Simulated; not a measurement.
# AlH₄ (doublet): B3LYP, r2SCANh, wB97M-V over a scan of the distance Al1–H4 along a hydrogen transfer, cc-pVDZ

How well do these functionals follow the top wave-function level for AlH₄ (doublet) over a scan of the distance Al1–H4 along a hydrogen transfer?

Program: an electronic-structure code, Gaussian basis. Level of theory: cc-pVDZ, all electrons in the functionals. These are calculated values, not measurements.

The runs, in order: B3LYP, r2SCANh, wB97M-V, at 1.475 Å; 1.586 Å; 1.681 Å; 1.776 Å; 1.871 Å; 1.967 Å; 2.062 Å; 2.157 Å; 2.252 Å.

8 further runs of the same task are left out: 8 for a known fault of the program.

### Step 1. The geometry

The geometry derives from fragments relaxed apart (PBE0/def2-TZVP) and kept rigid, so it is no stationary point. A hydrogen atom is moved between rigid fragments.

5 atoms, charge 0, spin multiplicity 2.

Atoms are counted from 1 here; the program's logs count them from 0.

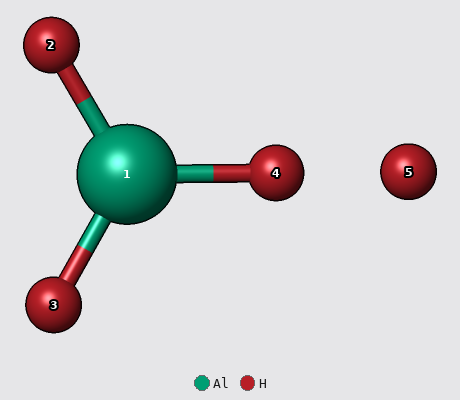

The structure; aluminium teal, hydrogen red; atoms are numbered from 1 in the order of the file.

No dispersion term is added; wB97M-V holds VV10 nonlocal correlation. B3LYP takes the VWN-RPA correlation.

The geometry shown and the zero of energy belong to the point 1.586 Å. The yardstick, FCI, and other wave-function levels (R restricted, U unrestricted, valence and pair active spaces) come from earlier runs.

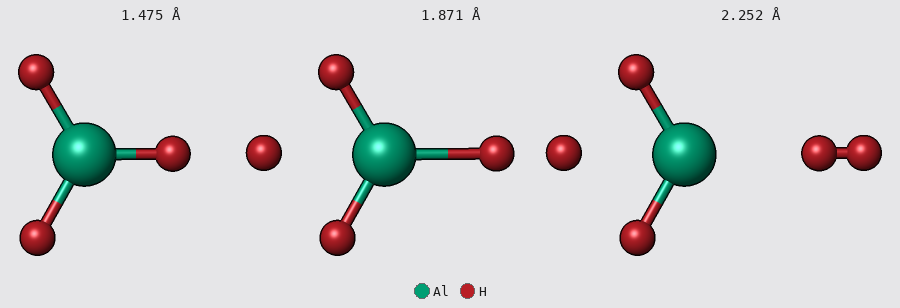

Three points of the scan; sticks are drawn by distance.

### Step 2. B3LYP, 1.475 Å

in.yaml

```yaml
crystal:
  periodic: [false, false, false]
  atoms:
    - {symbol: Al, position_ang: [-0.093801, 0.000000, 0.000000]}
    - {symbol: H, position_ang: [-0.886724, 1.373384, 0.000000]}
    - {symbol: H, position_ang: [-0.886724, -1.373384, 0.000000]}
    - {symbol: H, position_ang: [1.381199, 0.000000, 0.000000]}
    - {symbol: H, position_ang: [2.903199, 0.000000, 0.000000]}
basis:
  gaussian: {orbitals: cc-pVDZ}
magnetization: {spin_polarized: true, initial_magnetization: 1}
hamiltonian: {xc: {name: B3LYP}}
```

The run is started by

```console
dft run in.yaml --threads 1 --pin off --events-out ev --progress --plain --max-ram 2816MiB --backend cpu
```

Log, shortened:

```text
Functional definition: B3LYP
  name "B3LYP"
  cite "Stephens, Devlin, Chabalowski & Frisch, J. Phys. Chem. 98, 11623 (1994) doi:10.1021/j100096a001"
  cite "Becke, Phys. Rev. A 38, 3098 (1988) doi:10.1103/PhysRevA.38.3098"
  cite "Lee, Yang & Parr, Phys. Rev. B 37, 785 (1988) doi:10.1103/PhysRevB.37.785"
  cite "Vosko, Wilk & Nusair, Can. J. Phys. 58, 1200 (1980) doi:10.1139/p80-159"
[...]
353 factors; integrals over basis functions are off by at most 1.1e-3 eV
[...]
mean field -6658.96236238 eV, -244.7123532107 hartree, gradient 8.4e-5 eV, S^2 0.752293; 0 other end points of the search recorded, 0 dependent functions left out
reference -6658.96261461 eV, -244.7123624798 hartree; 9, 8 occupied and 29, 30 virtual orbitals, 353 factors
Total energy: -6658.96261461 eV, -244.7123624798 hartree
```

It took 0.92 s on 1 thread of AMD EPYC 7R13, shared host.

From the report: ⟨S²⟩ of the determinant 0.752 (pure doublet: 0.75).

### Step 3. B3LYP, 1.586 Å

in.yaml

```yaml
crystal:
  periodic: [false, false, false]
  atoms:
    - {symbol: Al, position_ang: [-0.097403, 0.000000, 0.000000]}
    - {symbol: H, position_ang: [-0.890327, 1.373384, 0.000000]}
    - {symbol: H, position_ang: [-0.890327, -1.373384, 0.000000]}
    - {symbol: H, position_ang: [1.488444, 0.000000, 0.000000]}
    - {symbol: H, position_ang: [2.899597, 0.000000, 0.000000]}
basis:
  gaussian: {orbitals: cc-pVDZ}
magnetization: {spin_polarized: true, initial_magnetization: 1}
hamiltonian: {xc: {name: B3LYP}}
```

The command is unchanged.

Log, shortened:

```text
Functional definition: B3LYP
  name "B3LYP"
  cite "Stephens, Devlin, Chabalowski & Frisch, J. Phys. Chem. 98, 11623 (1994) doi:10.1021/j100096a001"
  cite "Becke, Phys. Rev. A 38, 3098 (1988) doi:10.1103/PhysRevA.38.3098"
  cite "Lee, Yang & Parr, Phys. Rev. B 37, 785 (1988) doi:10.1103/PhysRevB.37.785"
  cite "Vosko, Wilk & Nusair, Can. J. Phys. 58, 1200 (1980) doi:10.1139/p80-159"
[...]
354 factors; integrals over basis functions are off by at most 2.3e-3 eV
[...]
mean field -6659.12004465 eV, -244.7181479273 hartree, gradient 1.7e-5 eV, S^2 0.753723; 0 other end points of the search recorded, 0 dependent functions left out
reference -6659.12029686 eV, -244.7181571956 hartree; 9, 8 occupied and 29, 30 virtual orbitals, 354 factors
Total energy: -6659.12029686 eV, -244.7181571956 hartree
```

Run time: 0.86 s. Hardware: 1 thread of AMD EPYC 7R13, shared host.

From the report: ⟨S²⟩ of the determinant 0.754 (pure doublet: 0.75).

### Step 4. B3LYP, 1.681 Å

in.yaml

```yaml
crystal:
  periodic: [false, false, false]
  atoms:
    - {symbol: Al, position_ang: [-0.100496, 0.000000, 0.000000]}
    - {symbol: H, position_ang: [-0.893420, 1.373384, 0.000000]}
    - {symbol: H, position_ang: [-0.893419, -1.373384, 0.000000]}
    - {symbol: H, position_ang: [1.580504, 0.000000, 0.000000]}
    - {symbol: H, position_ang: [2.896504, 0.000000, 0.000000]}
basis:
  gaussian: {orbitals: cc-pVDZ}
magnetization: {spin_polarized: true, initial_magnetization: 1}
hamiltonian: {xc: {name: B3LYP}}
```

The command is unchanged.

Log, shortened:

```text
Functional definition: B3LYP
  name "B3LYP"
  cite "Stephens, Devlin, Chabalowski & Frisch, J. Phys. Chem. 98, 11623 (1994) doi:10.1021/j100096a001"
  cite "Becke, Phys. Rev. A 38, 3098 (1988) doi:10.1103/PhysRevA.38.3098"
  cite "Lee, Yang & Parr, Phys. Rev. B 37, 785 (1988) doi:10.1103/PhysRevB.37.785"
  cite "Vosko, Wilk & Nusair, Can. J. Phys. 58, 1200 (1980) doi:10.1139/p80-159"
[...]
354 factors; integrals over basis functions are off by at most 1.5e-3 eV
[...]
mean field -6659.17146096 eV, -244.7200374418 hartree, gradient 2.5e-5 eV, S^2 0.755673; 0 other end points of the search recorded, 0 dependent functions left out
reference -6659.17171315 eV, -244.7200467094 hartree; 9, 8 occupied and 29, 30 virtual orbitals, 354 factors
Total energy: -6659.17171315 eV, -244.7200467094 hartree
```

It took 0.69 s on 1 thread of AMD EPYC 7R13, shared host.

From the report: ⟨S²⟩ of the determinant 0.756 (pure doublet: 0.75).

From 1.586 Å: -1.2 kcal/mol.

### Step 5. B3LYP, 1.776 Å

in.yaml

```yaml
crystal:
  periodic: [false, false, false]
  atoms:
    - {symbol: Al, position_ang: [-0.103583, 0.000000, 0.000000]}
    - {symbol: H, position_ang: [-0.896507, 1.373384, 0.000000]}
    - {symbol: H, position_ang: [-0.896507, -1.373384, 0.000000]}
    - {symbol: H, position_ang: [1.672417, 0.000000, 0.000000]}
    - {symbol: H, position_ang: [2.893417, 0.000000, 0.000000]}
basis:
  gaussian: {orbitals: cc-pVDZ}
magnetization: {spin_polarized: true, initial_magnetization: 1}
hamiltonian: {xc: {name: B3LYP}}
```

The command is unchanged.

Log, shortened:

```text
Functional definition: B3LYP
  name "B3LYP"
  cite "Stephens, Devlin, Chabalowski & Frisch, J. Phys. Chem. 98, 11623 (1994) doi:10.1021/j100096a001"
  cite "Becke, Phys. Rev. A 38, 3098 (1988) doi:10.1103/PhysRevA.38.3098"
  cite "Lee, Yang & Parr, Phys. Rev. B 37, 785 (1988) doi:10.1103/PhysRevB.37.785"
  cite "Vosko, Wilk & Nusair, Can. J. Phys. 58, 1200 (1980) doi:10.1139/p80-159"
[...]
354 factors; integrals over basis functions are off by at most 1.0e-3 eV
[...]
mean field -6659.20930855 eV, -244.7214283149 hartree, gradient 3.0e-5 eV, S^2 0.757926; 0 other end points of the search recorded, 0 dependent functions left out
reference -6659.20956028 eV, -244.7214375659 hartree; 9, 8 occupied and 29, 30 virtual orbitals, 354 factors
Total energy: -6659.20956028 eV, -244.7214375659 hartree
```

It took 0.7 s on 1 thread of AMD EPYC 7R13, shared host.

From the report: ⟨S²⟩ of the determinant 0.758 (pure doublet: 0.75).

From 1.586 Å: -2.1 kcal/mol.

### Step 6. B3LYP, 1.871 Å

in.yaml

```yaml
crystal:
  periodic: [false, false, false]
  atoms:
    - {symbol: Al, position_ang: [-0.106671, 0.000000, 0.000000]}
    - {symbol: H, position_ang: [-0.899595, 1.373384, 0.000000]}
    - {symbol: H, position_ang: [-0.899594, -1.373384, 0.000000]}
    - {symbol: H, position_ang: [1.764329, 0.000000, 0.000000]}
    - {symbol: H, position_ang: [2.890329, 0.000000, 0.000000]}
basis:
  gaussian: {orbitals: cc-pVDZ}
magnetization: {spin_polarized: true, initial_magnetization: 1}
hamiltonian: {xc: {name: B3LYP}}
```

The command is unchanged.

Log, shortened:

```text
Functional definition: B3LYP
  name "B3LYP"
  cite "Stephens, Devlin, Chabalowski & Frisch, J. Phys. Chem. 98, 11623 (1994) doi:10.1021/j100096a001"
  cite "Becke, Phys. Rev. A 38, 3098 (1988) doi:10.1103/PhysRevA.38.3098"
  cite "Lee, Yang & Parr, Phys. Rev. B 37, 785 (1988) doi:10.1103/PhysRevB.37.785"
  cite "Vosko, Wilk & Nusair, Can. J. Phys. 58, 1200 (1980) doi:10.1139/p80-159"
[...]
353 factors; integrals over basis functions are off by at most 1.4e-3 eV
[...]
mean field -6659.28306129 eV, -244.7241386783 hartree, gradient 3.1e-5 eV, S^2 0.759178; 0 other end points of the search recorded, 0 dependent functions left out
reference -6659.28331139 eV, -244.7241478691 hartree; 9, 8 occupied and 29, 30 virtual orbitals, 353 factors
Total energy: -6659.28331139 eV, -244.7241478691 hartree
```

Wall time 0.76 s (1 thread of AMD EPYC 7R13, shared host).

From the report: ⟨S²⟩ of the determinant 0.759 (pure doublet: 0.75).

From 1.586 Å: -3.8 kcal/mol.

### Step 7. B3LYP, 1.967 Å

in.yaml

```yaml
crystal:
  periodic: [false, false, false]
  atoms:
    - {symbol: Al, position_ang: [-0.109791, 0.000000, 0.000000]}
    - {symbol: H, position_ang: [-0.902715, 1.373384, 0.000000]}
    - {symbol: H, position_ang: [-0.902714, -1.373384, 0.000000]}
    - {symbol: H, position_ang: [1.857209, 0.000000, 0.000000]}
    - {symbol: H, position_ang: [2.887209, 0.000000, 0.000000]}
basis:
  gaussian: {orbitals: cc-pVDZ}
magnetization: {spin_polarized: true, initial_magnetization: 1}
hamiltonian: {xc: {name: B3LYP}}
```

Same command.

Log, shortened:

```text
Functional definition: B3LYP
  name "B3LYP"
  cite "Stephens, Devlin, Chabalowski & Frisch, J. Phys. Chem. 98, 11623 (1994) doi:10.1021/j100096a001"
  cite "Becke, Phys. Rev. A 38, 3098 (1988) doi:10.1103/PhysRevA.38.3098"
  cite "Lee, Yang & Parr, Phys. Rev. B 37, 785 (1988) doi:10.1103/PhysRevB.37.785"
  cite "Vosko, Wilk & Nusair, Can. J. Phys. 58, 1200 (1980) doi:10.1139/p80-159"
[...]
352 factors; integrals over basis functions are off by at most 1.2e-3 eV
[...]
mean field -6659.42030617 eV, -244.7291823346 hartree, gradient 2.6e-5 eV, S^2 0.758210; 1 other end points of the search recorded, 0 dependent functions left out
reference -6659.42055263 eV, -244.7291913917 hartree; 9, 8 occupied and 29, 30 virtual orbitals, 352 factors
Total energy: -6659.42055263 eV, -244.7291913917 hartree
```

Wall time 0.73 s (1 thread of AMD EPYC 7R13, shared host).

From the report: ⟨S²⟩ of the determinant 0.758 (pure doublet: 0.75).

From 1.586 Å: -6.9 kcal/mol.

### Step 8. B3LYP, 2.062 Å

in.yaml

```yaml
crystal:
  periodic: [false, false, false]
  atoms:
    - {symbol: Al, position_ang: [-0.112878, 0.000000, 0.000000]}
    - {symbol: H, position_ang: [-0.905802, 1.373384, 0.000000]}
    - {symbol: H, position_ang: [-0.905802, -1.373384, 0.000000]}
    - {symbol: H, position_ang: [1.949122, 0.000000, 0.000000]}
    - {symbol: H, position_ang: [2.884122, 0.000000, 0.000000]}
basis:
  gaussian: {orbitals: cc-pVDZ}
magnetization: {spin_polarized: true, initial_magnetization: 1}
hamiltonian: {xc: {name: B3LYP}}
```

Same command.

Log, shortened:

```text
Functional definition: B3LYP
  name "B3LYP"
  cite "Stephens, Devlin, Chabalowski & Frisch, J. Phys. Chem. 98, 11623 (1994) doi:10.1021/j100096a001"
  cite "Becke, Phys. Rev. A 38, 3098 (1988) doi:10.1103/PhysRevA.38.3098"
  cite "Lee, Yang & Parr, Phys. Rev. B 37, 785 (1988) doi:10.1103/PhysRevB.37.785"
  cite "Vosko, Wilk & Nusair, Can. J. Phys. 58, 1200 (1980) doi:10.1139/p80-159"
[...]
352 factors; integrals over basis functions are off by at most 1.2e-3 eV
[...]
mean field -6659.60328033 eV, -244.7359065110 hartree, gradient 8.0e-5 eV, S^2 0.755789; 1 other end points of the search recorded, 0 dependent functions left out
reference -6659.60352134 eV, -244.7359153677 hartree; 9, 8 occupied and 29, 30 virtual orbitals, 352 factors
Total energy: -6659.60352134 eV, -244.7359153677 hartree
```

It took 0.82 s on 1 thread of AMD EPYC 7R13, shared host.

From the report: ⟨S²⟩ of the determinant 0.756 (pure doublet: 0.75).

From 1.586 Å: -11.1 kcal/mol.

### Step 9. B3LYP, 2.157 Å

in.yaml

```yaml
crystal:
  periodic: [false, false, false]
  atoms:
    - {symbol: Al, position_ang: [-0.115966, 0.000000, 0.000000]}
    - {symbol: H, position_ang: [-0.908890, 1.373384, 0.000000]}
    - {symbol: H, position_ang: [-0.908889, -1.373384, 0.000000]}
    - {symbol: H, position_ang: [2.041034, 0.000000, 0.000000]}
    - {symbol: H, position_ang: [2.881034, 0.000000, 0.000000]}
basis:
  gaussian: {orbitals: cc-pVDZ}
magnetization: {spin_polarized: true, initial_magnetization: 1}
hamiltonian: {xc: {name: B3LYP}}
```

Launched as before.

Log, shortened:

```text
Functional definition: B3LYP
  name "B3LYP"
  cite "Stephens, Devlin, Chabalowski & Frisch, J. Phys. Chem. 98, 11623 (1994) doi:10.1021/j100096a001"
  cite "Becke, Phys. Rev. A 38, 3098 (1988) doi:10.1103/PhysRevA.38.3098"
  cite "Lee, Yang & Parr, Phys. Rev. B 37, 785 (1988) doi:10.1103/PhysRevB.37.785"
  cite "Vosko, Wilk & Nusair, Can. J. Phys. 58, 1200 (1980) doi:10.1139/p80-159"
[...]
352 factors; integrals over basis functions are off by at most 1.1e-3 eV
[...]
mean field -6659.76893934 eV, -244.7419943672 hartree, gradient 6.3e-5 eV, S^2 0.753634; 1 other end points of the search recorded, 0 dependent functions left out
reference -6659.76917465 eV, -244.7420030148 hartree; 9, 8 occupied and 29, 30 virtual orbitals, 352 factors
Total energy: -6659.76917465 eV, -244.7420030148 hartree
```

Wall time 0.73 s (1 thread of AMD EPYC 7R13, shared host).

From the report: ⟨S²⟩ of the determinant 0.754 (pure doublet: 0.75).

From 1.586 Å: -15.0 kcal/mol.

### Step 10. B3LYP, 2.252 Å

in.yaml

```yaml
crystal:
  periodic: [false, false, false]
  atoms:
    - {symbol: Al, position_ang: [-0.119053, 0.000000, 0.000000]}
    - {symbol: H, position_ang: [-0.911977, 1.373384, 0.000000]}
    - {symbol: H, position_ang: [-0.911977, -1.373384, 0.000000]}
    - {symbol: H, position_ang: [2.132947, 0.000000, 0.000000]}
    - {symbol: H, position_ang: [2.877947, 0.000000, 0.000000]}
basis:
  gaussian: {orbitals: cc-pVDZ}
magnetization: {spin_polarized: true, initial_magnetization: 1}
hamiltonian: {xc: {name: B3LYP}}
```

The command is unchanged.

Log, shortened:

```text
Functional definition: B3LYP
  name "B3LYP"
  cite "Stephens, Devlin, Chabalowski & Frisch, J. Phys. Chem. 98, 11623 (1994) doi:10.1021/j100096a001"
  cite "Becke, Phys. Rev. A 38, 3098 (1988) doi:10.1103/PhysRevA.38.3098"
  cite "Lee, Yang & Parr, Phys. Rev. B 37, 785 (1988) doi:10.1103/PhysRevB.37.785"
  cite "Vosko, Wilk & Nusair, Can. J. Phys. 58, 1200 (1980) doi:10.1139/p80-159"
[...]
350 factors; integrals over basis functions are off by at most 1.3e-3 eV
[...]
mean field -6659.80123442 eV, -244.7431811895 hartree, gradient 3.1e-5 eV, S^2 0.752407; 1 other end points of the search recorded, 0 dependent functions left out
reference -6659.80146543 eV, -244.7431896791 hartree; 9, 8 occupied and 29, 30 virtual orbitals, 350 factors
Total energy: -6659.80146543 eV, -244.7431896791 hartree
```

It took 0.7 s on 1 thread of AMD EPYC 7R13, shared host.

From the report: ⟨S²⟩ of the determinant 0.752 (pure doublet: 0.75).

From 1.586 Å: -15.7 kcal/mol.

### Step 11. r2SCANh, 1.475 Å

in.yaml

```yaml
crystal:
  periodic: [false, false, false]
  atoms:
    - {symbol: Al, position_ang: [-0.093801, 0.000000, 0.000000]}
    - {symbol: H, position_ang: [-0.886724, 1.373384, 0.000000]}
    - {symbol: H, position_ang: [-0.886724, -1.373384, 0.000000]}
    - {symbol: H, position_ang: [1.381199, 0.000000, 0.000000]}
    - {symbol: H, position_ang: [2.903199, 0.000000, 0.000000]}
basis:
  gaussian: {orbitals: cc-pVDZ}
magnetization: {spin_polarized: true, initial_magnetization: 1}
hamiltonian: {xc: {name: r2SCANh}}
```

Same command.

Log, shortened:

```text
Functional definition: r2SCANh
  name "r2SCANh"
  cite "Bursch, Neugebauer, Ehlert & Grimme, J. Chem. Phys. 156, 134105 (2022) doi:10.1063/5.0086040"
  cite "Furness, Kaplan, Ning, Perdew & Sun, J. Phys. Chem. Lett. 11, 8208 (2020) doi:10.1021/acs.jpclett.0c02405"
  cite "Furness, Kaplan, Ning, Perdew & Sun, J. Phys. Chem. Lett. 11, 9248 (2020) doi:10.1021/acs.jpclett.0c03077"
  parent r2scan
[...]
353 factors; integrals over basis functions are off by at most 1.1e-3 eV
[...]
mean field -6657.24105973 eV, -244.6490965051 hartree, gradient 2.5e-5 eV, S^2 0.753424; 0 other end points of the search recorded, 0 dependent functions left out
reference -6657.24107352 eV, -244.6490970118 hartree; 9, 8 occupied and 29, 30 virtual orbitals, 353 factors
Total energy: -6657.24107352 eV, -244.6490970118 hartree
```

Run time: 1.2 s. Hardware: 1 thread of AMD EPYC 7R13, shared host.

From the report: ⟨S²⟩ of the determinant 0.753 (pure doublet: 0.75).

(Continued in part 2 of 3.)
